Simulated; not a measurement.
# GeS: zone-centre modes as displacements

GeS in the orthorhombic space group Pnma. Drawn are three of the zone-centre modes. The arrows give direction and relative size of each atom's displacement. Modes computed with PBE+D3(BJ) by linear response (a plane-wave cutoff of 420 eV and 6 × 12 × 12 k-points), at the computed lattice constants.

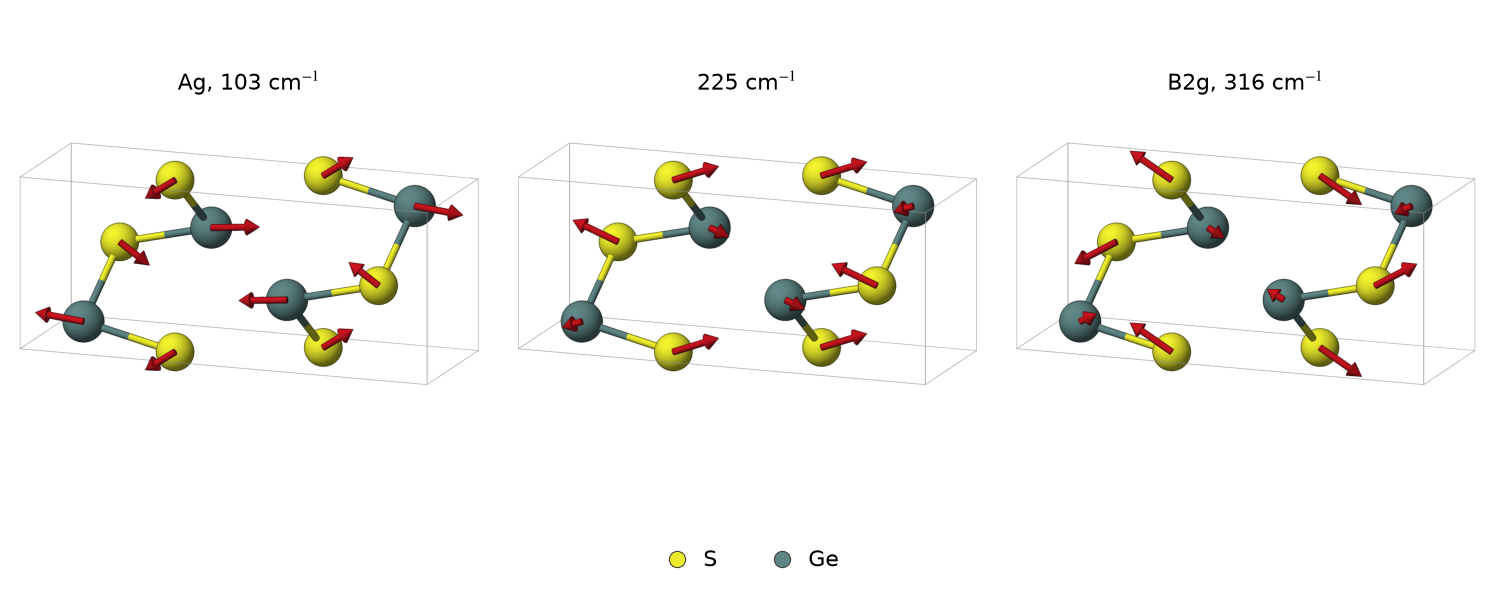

- The Ag mode at 103 cm⁻¹: Ge has 80 % of the kinetic energy. It absorbs no infrared light.
- The mode at 225 cm⁻¹: S has 70 % of the kinetic energy.
- The B2g mode at 316 cm⁻¹: S has 74 % of the kinetic energy. It absorbs no infrared light.

The run (DFPT phonons, PBE+D3(BJ), GeS, 8 atoms, k-mesh 6×12×12, cutoff 420 eV) took 13 min on 8 threads of Arm Neoverse V2, shared host.
